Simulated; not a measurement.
# How the atoms sit in RbCo₂Se₂

RbCo₂Se₂ (space group I4/mmm, No. 139), a = 3.817 Å and c = 13.594 Å. The picture shows the structure after relaxing cell and atoms with PBEsol.

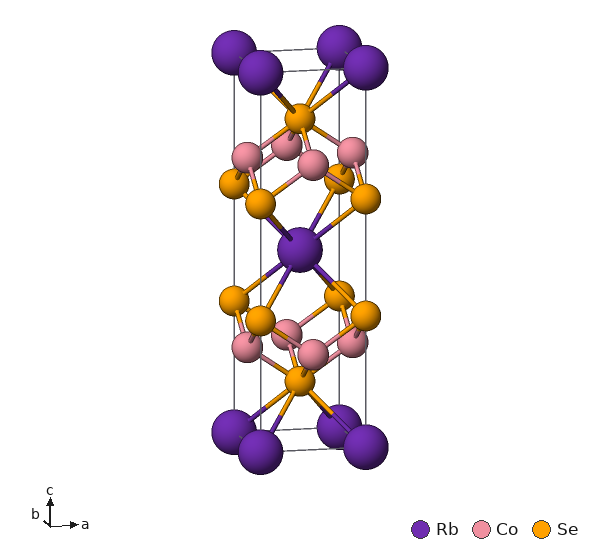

The picture shows more atoms than one cell owns: a corner is shared by eight cells, an edge by four and a face by two. That gives:

| element | place | drawn | share of each | atoms |
| --- | --- | --- | --- | --- |
| Rb | at a corner | 8 | 1/8 | 1 |
| Rb | inside | 1 | 1 | 1 |
| Co | on a face | 8 | 1/2 | 4 |
| Se | on an edge | 8 | 1/4 | 2 |
| Se | inside | 2 | 1 | 2 |

So the cell holds 2 Rb, 4 Co and 4 Se, which is two formula units of RbCo₂Se₂.

Its volume is 198.06 Å³ and the atoms in it weigh 722.55 u, so the density is 722.55 × 1.6605 / 198.06 = 6.06 g/cm³.

The run says nothing on whether this crystal structure is the stable one.

Measured cost: 72 s on 8 threads of Arm Neoverse V1, shared host (cell relaxation, PBEsol, spin-polarised, RbCo2Se2, 5 atoms, k-mesh 10×10×10, cutoff 420 eV).
